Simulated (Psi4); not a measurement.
**CHCl3 (chloroform): wB97M-V/6-311+G(d,p)**

What is the vertical singlet–triplet gap of CHCl3 (chloroform) at wB97M-V/6-311+G**? 

The calculation is run with Psi4 1.11.

2 further runs of the same task are left out: 2 set aside as unsound or not needed.

**The experiment to reproduce.**

From NIST CCCBDB, for the gas: dipole moment 1.01 D.

The runs below are set against these values where they give the same quantity.

## (1) The system as given

CHCl3: 5 atoms, total charge 0, spin state singlet. SMILES: `ClC(Cl)Cl`. The coordinates come from a PBE0-D4/def2-TZVP relaxation.

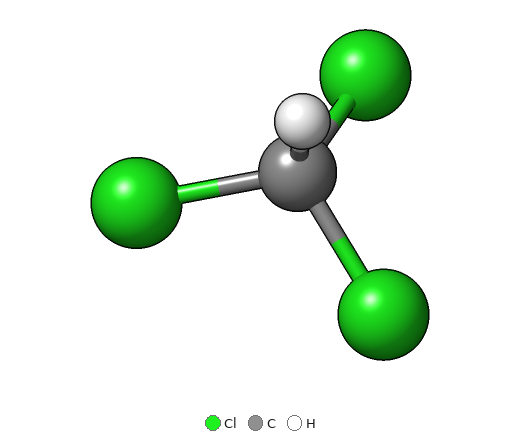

Viewed from a chosen angle; chlorine green, carbon grey, hydrogen white.

## (2) The energy at wB97M-V/6-311+G(d,p)

run.py reads:

```python
import psi4

psi4.set_memory(2200000000)
psi4.set_num_threads(1)
psi4.core.set_output_file('chcl3.out', False)

mol = psi4.geometry("""
Cl    -0.671480     0.393200     1.545220
C      0.050100     0.086910    -0.029470
Cl     1.233860    -1.211460     0.056410
Cl    -1.182490    -0.256800    -1.236530
H      0.570000     0.988150    -0.335650
symmetry c1
""")

options = {'reference': 'rks', 'puream': True, 'e_convergence': 1e-09, 'd_convergence': 1e-08, 'scf_type': 'pk', 'dft_radial_points': 99, 'dft_spherical_points': 590}
psi4.set_options(options)

e, wfn = psi4.energy("wb97m-v/6-311+G**", molecule=mol, return_wfn=True)
print(f'total energy {e:.8f} hartree = {e * 27.211386:.5f} eV')
for k, v in sorted(psi4.core.scalar_variables().items()):
    print(f'{k:45s} {v:18.10f}')
```

On the command line:

```bash
$ python run.py
```

chcl3.out (excerpt; [...] marks lines left out):

```text
[...]
  Running in c1 symmetry.
[...]
  Nuclear repulsion =  264.654464523761646
[...]
  Multiplicity = 1
[...]
  Nalpha       = 29
  Nbeta        = 29
[...]
    Number of basis functions: 118
[...]
   @RKS iter   1: -1419.21949719110239    3.69380e-02   2.55231e-03 DIIS/ADIIS
[...]
   @RKS iter  11: -1419.25453039658078   -7.73070e-12   2.66658e-09 DIIS
[...]
    Orbital Energies [Eh]
    ---------------------
    Doubly Occupied:
       1A   -101.913139     2A   -101.913129     3A   -101.913129
       4A    -10.535537     5A     -9.678031     6A     -9.678023
       7A     -9.677995     8A     -7.384972     9A     -7.384962
      10A     -7.384961    11A     -7.374762    12A     -7.374751
      13A     -7.374750    14A     -7.374679    15A     -7.374669
      16A     -7.374667    17A     -1.086792    18A     -0.975740
      19A     -0.975726    20A     -0.776466    21A     -0.628671
      22A     -0.588681    23A     -0.588676    24A     -0.464072
      25A     -0.464070    26A     -0.433113    27A     -0.433107
      28A     -0.429002    29A     -0.413307
[...]
  @RKS Final Energy: -1419.25453039658078
   => Energetics <=
    Nuclear Repulsion Energy =            264.6544645237616464
    One-Electron Energy =               -2484.3779517609668801
    Two-Electron Energy =                 869.8110008783510239
    DFT Exchange-Correlation Energy =     -69.5784913440502777
    Empirical Dispersion Energy =           0.0000000000000000
    VV10 Nonlocal Energy =                  0.2364473063236481
    Total Energy =                      -1419.2545303965805488
[...]
 Multipole Moments:
 ------------------------------------------------------------------------------------
     Multipole            Electronic (a.u.)      Nuclear  (a.u.)        Total (a.u.)
 ------------------------------------------------------------------------------------
 L = 1.  Multiply by 2.5417464519 to convert [e a0] to [Debye]
 Dipole X            :         -0.5623594            0.7874166            0.2250573
 Dipole Y            :         -0.9747773            1.3650882            0.3903109
 Dipole Z            :          0.3312243           -0.4636501           -0.1324258
 Magnitude           :                                                    0.4696062
[...]
```

Standard output:

```text
total energy -1419.25453040 hartree = -38619.88286 eV
CURRENT ENERGY                                  -1419.2545303966
CURRENT REFERENCE ENERGY                        -1419.2545303966
DD SOLVATION ENERGY                                 0.0000000000
DFT FUNCTIONAL TOTAL ENERGY                     -1419.2545303966
DFT TOTAL ENERGY                                -1419.2545303966
DFT VV10 ENERGY                                     0.2364473063
DFT XC ENERGY                                     -69.5784913441
GRID ELECTRONS ALPHA                               28.9999999874
GRID ELECTRONS BETA                                28.9999999874
GRID ELECTRONS TOTAL                               57.9999999748
NUCLEAR REPULSION ENERGY                          264.6544645238
ONE-ELECTRON ENERGY                             -2484.3779517610
PCM POLARIZATION ENERGY                             0.0000000000
PE ENERGY                                           0.0000000000
SCF ITERATION ENERGY                            -1419.2545303966
SCF ITERATIONS                                     11.0000000000
SCF TOTAL ENERGY                                -1419.2545303966
TWO-ELECTRON ENERGY                               869.8110008784
XC GRID RADIAL POINTS                              99.0000000000
XC GRID SPHERICAL POINTS                          590.0000000000
XC GRID TOTAL POINTS                           279540.0000000000
```

Run time: 58 s. Hardware: 1 thread of AMD EPYC 9R45 (Zen 5), shared host; peak memory 0.88 GiB.

## (3) The triplet

input.json reads:

```json
{
  "schema_name": "qcschema_input",
  "schema_version": 1,
  "molecule": {
    "schema_name": "qcschema_molecule",
    "schema_version": 2,
    "symbols": ["Cl", "C", "Cl", "Cl", "H"],
    "geometry": [-1.2689133, 0.74304031, 2.9200426, 0.09467528, 0.1642361, -0.05569023, 2.33165748, -2.28932761, 0.10659945, -2.23458225, -0.48528167, -2.33670304, 1.07714389, 1.86733287, -0.63428657],
    "molecular_charge": 0,
    "molecular_multiplicity": 3,
    "fix_symmetry": "c1"
  },
  "driver": "energy",
  "model": {
    "method": "wb97m-v",
    "basis": "6-311+G**"
  },
  "keywords": {
    "reference": "uks",
    "puream": true,
    "e_convergence": 1e-09,
    "d_convergence": 1e-08,
    "scf_type": "pk",
    "dft_radial_points": 99,
    "dft_spherical_points": 590,
    "maxiter": 100
  }
}
```

On the command line:

```bash
$ psi4 --qcschema input.json -n 1 --memory 2200MB
```

stdout (excerpt; [...] marks lines left out):

```text
[...]
  Running in c1 symmetry.
[...]
  Nuclear repulsion =  264.654464630443954
[...]
  Multiplicity = 3
[...]
  Nalpha       = 30
  Nbeta        = 28
[...]
    Number of basis functions: 118
[...]
   @UKS iter   1: -1418.97986218316737    2.76573e-01   2.24275e-03 DIIS/ADIIS
[...]
   @UKS iter  18: -1419.00832509096631    2.43517e-10   6.79471e-09 DIIS
[...]
   @S^2 Observed:                2.007148708E+00
[...]
    Orbital Energies [Eh]
    ---------------------
    Alpha Occupied:
       1A   -101.939342     2A   -101.939207     3A   -101.939194
       4A    -10.477084     5A     -9.701993     6A     -9.701866
       7A     -9.701845     8A     -7.406711     9A     -7.406559
      10A     -7.406545    11A     -7.406296    12A     -7.406172
      13A     -7.406161    14A     -7.397311    15A     -7.397185
      16A     -7.397173    17A     -1.096060    18A     -0.996538
      19A     -0.996451    20A     -0.789360    21A     -0.631782
      22A     -0.604171    23A     -0.604144    24A     -0.491641
      25A     -0.491599    26A     -0.454394    27A     -0.454333
      28A     -0.448914    29A     -0.442453    30A     -0.175334
    Alpha Virtual:
[...]
  @UKS Final Energy: -1419.00832509096631
   => Energetics <=
    Nuclear Repulsion Energy =            264.6544646304439539
    One-Electron Energy =               -2483.4519318178881804
    Two-Electron Energy =                 869.1197490992252597
    DFT Exchange-Correlation Energy =     -69.5666409420607010
    Empirical Dispersion Energy =           0.0000000000000000
    VV10 Nonlocal Energy =                  0.2360339393136978
    Total Energy =                      -1419.0083250909660819
[...]
 Multipole Moments:
 ------------------------------------------------------------------------------------
     Multipole            Electronic (a.u.)      Nuclear  (a.u.)        Total (a.u.)
 ------------------------------------------------------------------------------------
 L = 1.  Multiply by 2.5417464519 to convert [e a0] to [Debye]
 Dipole X            :         -0.6118837            0.7874166            0.1755329
 Dipole Y            :         -1.0600497            1.3650882            0.3050385
 Dipole Z            :          0.3607171           -0.4636501           -0.1029331
 Magnitude           :                                                    0.3666817
[...]
```

The result, in JSON:

```text
{
 "driver": "energy",
 "model": {
  "method": "wb97m-v",
  "basis": "6-311+G**"
 },
 "success": true,
 "return_result": -1419.0083250909663,
 "properties": {
  "calcinfo_nbasis": 118,
  "calcinfo_nmo": 118,
  "calcinfo_nalpha": 30,
  "calcinfo_nbeta": 28,
  "calcinfo_natom": 5,
  "nuclear_repulsion_energy": 264.65446463044395,
  "return_energy": -1419.0083250909663,
  "scf_one_electron_energy": -2483.451931817888,
  "scf_two_electron_energy": 869.1197490992253,
  "scf_vv10_energy": 0.23603393931369776,
  "scf_xc_energy": -69.5666409420607,
  "scf_dipole_moment": [0.17553293631726608, 0.3050384617328872, -0.10293307599366164],
  "scf_total_energy": -1419.0083250909663,
  "scf_iterations": 18
 }
}
```

Run time: 1.9 min. Hardware: 1 thread of AMD EPYC 9R45 (Zen 5), shared host; peak memory 0.88 GiB.

## (4) Outcome

Level: wB97M-V/6-311+G**.

```
                                        quantity           value
                           singlet: total energy  -1419.25453 Eh
                          singlet: dipole moment          1.19 D
                            singlet: HOMO energy       -11.25 eV
                            singlet: LUMO energy         0.92 eV
                          singlet: HOMO–LUMO gap        12.17 eV
                           triplet: total energy  -1419.00833 Eh
                          triplet: dipole moment          0.93 D
     triplet: HOMO energy (highest over α and β)        -4.77 eV
                                   triplet: ⟨S²⟩           2.007
vertical energy of the triplet above the singlet        6.700 eV
```

In words: At this shape the triplet lies 6.70 eV (646 kJ/mol) above the singlet. At wB97M-V/6-311+G**: Experiment gives 1.01 D for the dipole moment (NIST CCCBDB), so the computed value is 0.18 D (18 %) too high.
